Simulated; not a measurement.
Single-point calculation of VOs

System: VOs (2 atoms in the cell).
Method: DFT, LDA, PAW with the program's default frozen-core files, scalar-relativistic, spin-polarised.

The structure derives from a Materials Project entry. It belongs to a series of runs on one base structure; here: stretched by +2 % along [0.0, 0.0, 1.0] at fixed volume; collinear moments without spin-orbit coupling, PAW files. Figures and captions count atoms from 1; the log counts them from 0 in places.

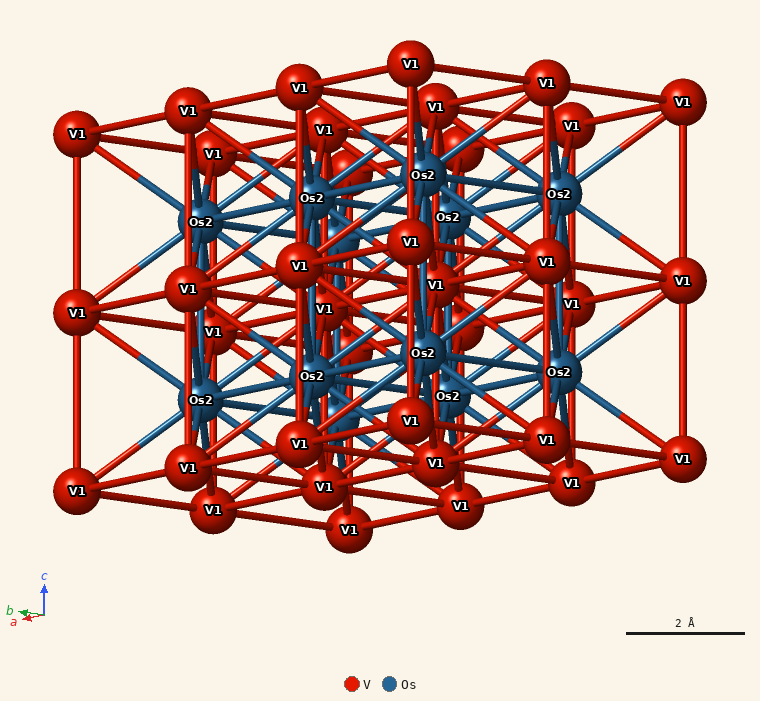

*The structure (ball-and-stick view of the cell of the calculation, repeated 3 × 2 × 2, seen at an oblique angle; atoms are numbered from 1 in the order of the input).*

Input:
```yaml
crystal:
  lattice:
    - [2.9868529284, 0.0, 0.0]
    - [0.0, 2.9868529284, 0.0]
    - [0.0, 0.0, 3.0769050618]
  atoms:
    - { symbol: V, position: [0.0, 0.0, 0.0], spin: 2.0 }
    - { symbol: Os, position: [0.5, 0.5, 0.5] }
magnetization:
  spin_polarized: true
kpoints:
  mp_grid: { grid: [10, 10, 10] }
scf:
  occupations: { method: fermi_dirac, width: 0.1 }
  lower_state_search: "off"
hamiltonian:
  xc: lda
  pseudopotentials: { kind: paw }
output:
  forces: true
  stress: true
  eigenvalues: true
```

Launched with:
```bash
dft run input.yaml --threads 2 --pin off --max-ram 4096MiB --backend cpu --events-out ev --progress --plain --runs-dir out
```

Output:
```
Engine: dft, x86_64-unknown-linux-gnu
Pseudopotentials: kind: paw
Pseudopotential: V, paw, valence charge 13, recommended cutoff 420 eV (normal), V.paw
Pseudopotential: Os, paw, valence charge 16, recommended cutoff 420 eV (normal), Os.paw
Functional definition: SPW92
  exchange = slater_x
  correlation = pw_c
Crystal: 2 atoms, lattice volume = 27.450 Å³
Basis set: ecut = 420 eV, 511 PW (Γ)
Bands: 20, of which v1, the nominal top of the filled ones, is band 15 counted from 1 (14 counted from 0)
Symmetry: 16 space group operations
Space group: P4/mmm (ITA 123), of the structure as read, at distance tolerance 3.0e-5 Å
Magnetic group: BNS 123.339 (UNI 999), of the structure as read, at distance tolerance 3.0e-5 Å
k-points: 126 of 1000
Non-local potential: V, projectors of the file, l = 0: 3, l = 1: 2, l = 2: 3, l = 3: 1
Non-local potential: Os, projectors of the file, l = 0: 3, l = 1: 2, l = 2: 2, l = 3: 1
PAW form: soft (Blöchl's): semilocal exchange-correlation on the pseudo side does not see the compensation charge
PAW frozen core: V, regenerated for the run's functional, and the local potential with it (the file was generated under x = pbe(κ = 0.804, μ = 0.2195149727645171), c = pbe(β = 0.06672455060314922))
PAW frozen core: Os, regenerated for the run's functional, and the local potential with it (the file was generated under x = pbe(κ = 0.804, μ = 0.2195149727645171), c = pbe(β = 0.06672455060314922))
PAW one-centre angular grid: V, 590 points (default); XC on 64 Gauss nodes
PAW one-centre angular grid: Os, 590 points (default); XC on 64 Gauss nodes
Initial density: superposition of atomic densities (chi_scale 0.1, normalization cell)
Starting moments: Σ|m| = 2 μB on 1 of 2 sites
Initial wavefunctions: pseudopotential atomic-orbital guess
Functional: x = slater, c = lda
SCF iter   1: F=—  HF=-13979.551876 eV  |F-HF|=—  |Δ(HF+E_count)|=         —  Δρ=1.01e-1 (↑1.01e-1 ↓4.95e-2)  dr2=1.50e0  dr2_m=1.13e0  M=0.840 μB ∫|m|=1.080 μB  β_m=0.30  ethr=3.10e-3  ⟨swp⟩=4.4  Hψ=19100  notcnv=0
preconditioner: auto → none  [metal: Δε(μ)=0.029 eV  Ē_g=6.198 eV  σ=0.100 eV  W_gap=0.07  n_scr=6 (ndim 8)  ℏωp=25.6 eV  f_vac=0.000  D(μ)=1.61/eV (n_scr^D=18)  sad-step TF]
SCF iter   2: F=—  HF=-13979.354528 eV  |F-HF|=—  |Δ(HF+E_count)|=   1.97e-1  Δρ=6.29e-2 (↑6.29e-2 ↓4.44e-2)  dr2=5.90e-1  dr2_m=5.72e-1  M=0.816 μB ∫|m|=1.048 μB  β_m=0.30  ethr=3.10e-3  ⟨swp⟩=2.0  Hψ=8138  notcnv=0
SCF iter   3: F=—  HF=-13979.326560 eV  |F-HF|=—  |Δ(HF+E_count)|=   2.80e-2  Δρ=5.85e-2 (↑5.85e-2 ↓2.42e-2)  dr2=9.94e-1  dr2_m=3.56e-1  M=0.797 μB ∫|m|=0.954 μB  β_m=0.30  ethr=2.04e-3  ⟨swp⟩=2.0  Hψ=8063  notcnv=0
SCF iter   4: F=—  HF=-13979.257781 eV  |F-HF|=—  |Δ(HF+E_count)|=   6.88e-2  Δρ=2.94e-2 (↑2.42e-2 ↓2.94e-2)  dr2=1.16e-2  dr2_m=1.74e-1  M=0.762 μB ∫|m|=0.944 μB  β_m=0.30  ethr=2.04e-3  ⟨swp⟩=2.0  Hψ=7656  notcnv=0
SCF iter   5: F=—  HF=-13979.281584 eV  |F-HF|=—  |Δ(HF+E_count)|=   2.38e-2  Δρ=2.39e-2 (↑2.39e-2 ↓2.07e-2)  dr2=4.54e-3  dr2_m=1.24e-1  M=0.711 μB ∫|m|=0.870 μB  β_m=0.30  ethr=3.99e-5  ⟨swp⟩=2.0  Hψ=9113  notcnv=0
SCF iter   6: F=—  HF=-13979.296282 eV  |F-HF|=—  |Δ(HF+E_count)|=   1.47e-2  Δρ=1.87e-2 (↑1.80e-2 ↓1.87e-2)  dr2=4.95e-4  dr2_m=8.47e-2  M=0.665 μB ∫|m|=0.814 μB  β_m=0.30  ethr=1.56e-5  ⟨swp⟩=1.6  Hψ=6472  notcnv=0
SCF iter   7: F=—  HF=-13979.307085 eV  |F-HF|=—  |Δ(HF+E_count)|=   1.08e-2  Δρ=1.57e-2 (↑1.57e-2 ↓1.55e-2)  dr2=9.37e-5  dr2_m=6.16e-2  M=0.623 μB ∫|m|=0.758 μB  β_m=0.30  ethr=1.71e-6  ⟨swp⟩=2.0  Hψ=8700  notcnv=0
SCF iter   8: F=—  HF=-13979.314760 eV  |F-HF|=—  |Δ(HF+E_count)|=   7.68e-3  Δρ=1.36e-2 (↑1.36e-2 ↓1.35e-2)  dr2=1.31e-5  dr2_m=4.62e-2  M=0.581 μB ∫|m|=0.706 μB  β_m=0.30  ethr=3.23e-7  ⟨swp⟩=2.0  Hψ=8846  notcnv=0
SCF iter   9: F=—  HF=-13979.320615 eV  |F-HF|=—  |Δ(HF+E_count)|=   5.86e-3  Δρ=1.18e-2 (↑1.18e-2 ↓1.18e-2)  dr2=6.97e-6  dr2_m=3.51e-2  M=0.544 μB ∫|m|=0.660 μB  β_m=0.30  ethr=4.50e-8  ⟨swp⟩=2.7  Hψ=9352  notcnv=0
SCF iter  10: F=—  HF=-13979.325218 eV  |F-HF|=—  |Δ(HF+E_count)|=   4.60e-3  Δρ=1.07e-2 (↑1.07e-2 ↓1.03e-2)  dr2=3.55e-5  dr2_m=2.77e-2  M=0.509 μB ∫|m|=0.615 μB  β_m=0.30  ethr=2.40e-8  ⟨swp⟩=2.9  Hψ=9625  notcnv=0
SCF iter  11: F=—  HF=-13979.328891 eV  |F-HF|=—  |Δ(HF+E_count)|=   3.67e-3  Δρ=9.33e-3 (↑9.30e-3 ↓9.33e-3)  dr2=9.39e-6  dr2_m=2.18e-2  M=0.477 μB ∫|m|=0.576 μB  β_m=0.30  ethr=2.40e-8  ⟨swp⟩=2.9  Hψ=10005  notcnv=0
Mixer restart at iter 11: flushing history
spin-set hold released at iteration 11 (site moments contracting): the magnetisation degrees of freedom join the quasi-Newton model from the next iteration; the mixer history was flushed
SCF iter  12: F=—  HF=-13979.331866 eV  |F-HF|=—  |Δ(HF+E_count)|=   2.97e-3  Δρ=8.45e-3 (↑8.45e-3 ↓8.34e-3)  dr2=3.98e-6  dr2_m=1.77e-2  M=0.447 μB ∫|m|=0.538 μB  β_m=0.24  ethr=2.40e-8  ⟨swp⟩=2.6  Hψ=9126  notcnv=0
SCF iter  13: F=—  HF=-13979.339983 eV  |F-HF|=—  |Δ(HF+E_count)|=   8.12e-3  Δρ=5.71e-3 (↑5.53e-3 ↓5.71e-3)  dr2=6.39e-5  dr2_m=7.92e-3  M=0.340 μB ∫|m|=0.406 μB  β_m=0.45  ethr=1.37e-8  ⟨swp⟩=3.2  Hψ=11336  notcnv=0
SCF iter  14: F=—  HF=-13979.347754 eV  |F-HF|=—  |Δ(HF+E_count)|=   7.77e-3  Δρ=1.93e-3 (↑1.27e-3 ↓1.93e-3)  dr2=2.31e-4  dr2_m=6.32e-4  M=0.130 μB ∫|m|=0.155 μB  β_m=0.74  ethr=1.37e-8  ⟨swp⟩=3.9  Hψ=12433  notcnv=0
SCF iter  15: F=—  HF=-13979.349298 eV  |F-HF|=—  |Δ(HF+E_count)|=   1.54e-3  Δρ=2.70e-3 (↑2.70e-3 ↓1.43e-3)  dr2=6.62e-3  dr2_m=1.76e-4  M=0.066 μB ∫|m|=0.078 μB  β_m=0.49  ethr=1.37e-8  ⟨swp⟩=2.9  Hψ=10639  notcnv=0  recentre
SCF iter  16: F=—  HF=-13979.348883 eV  |F-HF|=—  |Δ(HF+E_count)|=   4.16e-4  Δρ=7.13e-4 (↑4.63e-4 ↓7.13e-4)  dr2=1.86e-4  dr2_m=5.92e-5  M=0.036 μB ∫|m|=0.043 μB  β_m=0.67  ethr=1.37e-8  ⟨swp⟩=3.0  Hψ=11002  notcnv=0
SCF iter  17: F=—  HF=-13979.348990 eV  |F-HF|=—  |Δ(HF+E_count)|=   1.07e-4  Δρ=2.76e-4 (↑1.51e-4 ↓2.76e-4)  dr2=4.95e-6  dr2_m=1.12e-5  M=-0.016 μB ∫|m|=0.019 μB  β_m=0.72  ethr=1.37e-8  ⟨swp⟩=2.9  Hψ=10758  notcnv=0
SCF iter  18: F=—  HF=-13979.349006 eV  |F-HF|=—  |Δ(HF+E_count)|=   1.65e-5  Δρ=4.73e-5 (↑2.78e-5 ↓4.73e-5)  dr2=1.21e-6  dr2_m=2.00e-7  M=-0.002 μB ∫|m|=0.002 μB  β_m=0.72  ethr=1.37e-8  ⟨swp⟩=2.1  Hψ=8049  notcnv=0
iter 19 did not close the SCF: its close was put off for a magnetic moment that had not settled (scf_convergence_deferred on its scf_iter line)
SCF iter  19: F=-13979.349007 eV  HF=-13979.349007 eV  |F-HF|=3.10e-8  |Δ(HF+E_count)|=   1.86e-7  Δρ=1.14e-5 (↑7.34e-6 ↓1.14e-5)  dr2=4.48e-8  dr2_m=1.08e-8  M=-0.000 μB ∫|m|=0.000 μB  β_m=0.77  ethr=3.45e-10  ⟨swp⟩=2.3  Hψ=16538  notcnv=0
iter 20 did not close the SCF: its close was put off for a magnetic moment that had not settled (scf_convergence_deferred on its scf_iter line)
SCF iter  20: F=-13979.349007 eV  HF=-13979.349007 eV  |F-HF|=6.11e-10  |Δ(HF+E_count)|=   6.94e-9  Δρ=2.04e-6 (↑1.47e-6 ↓2.04e-6)  dr2=9.45e-10  dr2_m=5.35e-10  M=0.000 μB ∫|m|=0.000 μB  β_m=0.78  ethr=1.55e-10  ⟨swp⟩=1.9  Hψ=14931  notcnv=0
SCF iter  21: F=-13979.349007 eV  HF=-13979.349007 eV  |F-HF|=2.18e-11  |Δ(HF+E_count)|=  2.42e-10  Δρ=3.55e-7 (↑3.55e-7 ↓3.43e-7)  dr2=3.50e-11  dr2_m=2.13e-11  M=0.000 μB ∫|m|=0.000 μB  ethr=3.26e-12  ⟨swp⟩=1.0  Hψ=13768  notcnv=0
WARN: the starting moments were not kept: the SCF closed with an absolute magnetisation of 4.8e-6 μB, where they sum to 2 μB in size (1 site). That is at most 0.1 of that sum. Measured as dr2_m measures the in/out step, that magnetisation stands 6.9e-12 eV from none, at or under the dr2_threshold of 1.0e-7 eV: it is no larger than a step whose dr2_m would equal this threshold. The system may hold no moment; this SCF shows only that its start led to no more than that. To try another start: raise the starting moments (crystal.atoms[].spin, magnetization.per_species, magnetization.initial_magnetization, or on a non-collinear deck that types none of these the spinor_matrix: blocks that start its atoms; where the total moment is fixed, keep their sum and leave initial_magnetization as it is; typed ones take the place of any that the run laid by itself, positive ones on a crystal's lanthanoids without a Hubbard term where scf.initial_density.shell_occupations: [] is typed) or, if the notice of its spin-set hold's release reads "site moments contracting" or "site moments show no strong build", lengthen the hold (scf.mixing.spin_hold: { on: { confirm: 4 } }). Each may lead to a state that holds a moment. A second SCF, from the converged charge density, with the starting moments and any scf.initial_density.shell_occupations laid on it anew, would have followed, and was not run: the deck does not ask for one (magnetization.retry_lost_moments is false, the default). To let it run, set magnetization.retry_lost_moments: true and run the deck again, where that key's refused combinations let it; where memory then withholds it, that run's warning says so.
SCF 1 converged in 21 iterations: F = -13979.349007 eV  dr2 = 3.50e-11
  greatest PAW one-centre occupation: 1.000 electrons in one spin orbital (limit 2), on the Os atom at site 1 (counted from 0), in its partial waves of l = 0
```

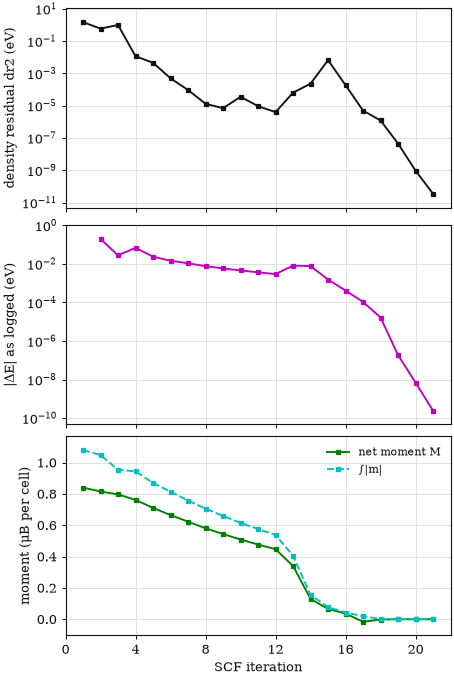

*Convergence of the self-consistent field: density residual dr2, size of the energy change and magnetic moment against the SCF iteration.*

The residual falls unevenly and jumps up by a factor of two or more 4 times on the way down. The net moment goes from 0.8 to 0.0 μB per cell, and ∫|m| falls to zero.

```
SCF converged after 21 iterations
Magnetization: 0.0000 μB (14.5000 up, 14.5000 down)
Absolute magnetization: 0.0000 μB (∫|ρ↑−ρ↓|, with the PAW one-centre terms)
Spin contamination: 0.0000 ħ² per cell (⟨S²⟩ above its minimum at these occupations)
Per-site moments (μB) at R_I (Å): [(2.0812373171095673e-6, 1.0778397986671016), (-2.1933125003247887e-6, 1.0778397986671016)]
Free energy (F): -13979.349007 eV
Harris-Foulkes:  -13979.349007 eV  (|F-HF|=2.18e-11)
Internal energy: -13979.261378 eV  (E = F + TS)
E sigma→0 (E₀):  -13979.305193 eV
Entropy (-TS):   -0.087628 eV (-43.814 meV/atom)
Fermi energy:    21.542402 eV
--- Per-component energies (eV) ---
  E_band       = -229.086581
  E_kinetic    = 897.768470
  E_local      = -1698.910725  (includes V_loc(G=0)·N_el)
  E_nonlocal   = -37.304391
  E_hartree    = 735.464022
  E_xc         = -394.678926
  E_vxc        = -449.124991  (∫ρ·V_xc dr)
  E_paw        = -9808.069894  (= ΣΔE_a)
  E_vpaw       = -412.442925  (= ΣTr[D̂ρ^β])
  E_aug_tail   = 0.000156  (compensation charges beyond the density's cutoff)
  E_ewald      = -3674.238973
  E_core_change = 0.708884  (= ΣΔE_core)
  E_smearing   = -0.087628  (= −TS)
  E_closure    = -0.000000  (closes the sum)
  Σ components = -13979.349007   (vs F -13979.349007, Δ=0.00e0)
--- Forces (eV/Å), atoms counted from 1 ---
  atom   1  V     -0.00000000     0.00000000     0.00000000
  atom   2  Os     0.00000000    -0.00000000     0.00000000
  max |Σ_I F_I| component: 7.85e-29 eV/Å
--- Stress (GPa, compression-positive) ---
      -12.572722       0.000000       0.000000
        0.000000     -12.572722       0.000000
        0.000000       0.000000     -16.750581
  P = ⅓ Tr σ = -13.9653 GPa (-139.653 kbar)
--- Band table (eV; the first three rows and the last of 252) ---
  k-point 0 ↑: bands = ["-65.0664", "-42.6181", "-24.4116", "-24.3481", "-24.3481", "-16.7130", "-16.6864", "-16.6864", "12.1460", "15.4214", "15.4837", "19.4058", "19.4058", "19.7122", "22.1876", "22.5049", "24.0959", "24.1785", "24.1785", "29.5789"]
  k-point 1 ↑: bands = ["-65.0659", "-42.6172", "-24.4247", "-24.3460", "-24.3460", "-16.7291", "-16.6876", "-16.6876", "12.3606", "15.5794", "15.5858", "19.3925", "19.3925", "19.7953", "21.9850", "22.5564", "23.7726", "23.7726", "23.9700", "28.8121"]
  k-point 2 ↑: bands = ["-65.0644", "-42.6150", "-24.4590", "-24.3404", "-24.3404", "-16.7709", "-16.6908", "-16.6908", "12.9657", "15.8824", "16.0136", "19.3696", "19.3696", "20.0382", "21.4323", "22.6877", "22.9096", "22.9096", "23.6163", "27.1317"]
  k-point 125 ↓: bands = ["-65.0436", "-42.5724", "-24.5160", "-24.5160", "-24.5143", "-16.8609", "-16.8609", "-16.8414", "16.9170", "17.0737", "17.0737", "19.1066", "19.2491", "19.2491", "22.3764", "22.6878", "22.9988", "23.1455", "28.6735", "30.5049"]
```

Summary:

- outcome: converged
- space group (tolerance 0.01 Å): P4/mmm (123)
- electrons treated: 29
- free energy: −13979.3490 eV
- Fermi energy: 21.542 eV
- net moment of the cell: 0.00 μB
- integrated absolute moment: 0.00 μB
- pressure: −13.97 GPa
- largest force (length of the vector): under 0.001 eV/Å
- hardware: 2 threads of Intel Xeon (Sapphire Rapids), 64 GiB of memory available, shared host
- wall time: 6.1 s (CPU time 11 s)
- peak memory: 0.43 GiB

Remarks:

The program warns: some starting moments were not kept. Spin–orbit coupling is left out, which matters for Os. The cell is under a tension of 14.0 GPa at this level, so it is not at its equilibrium volume.
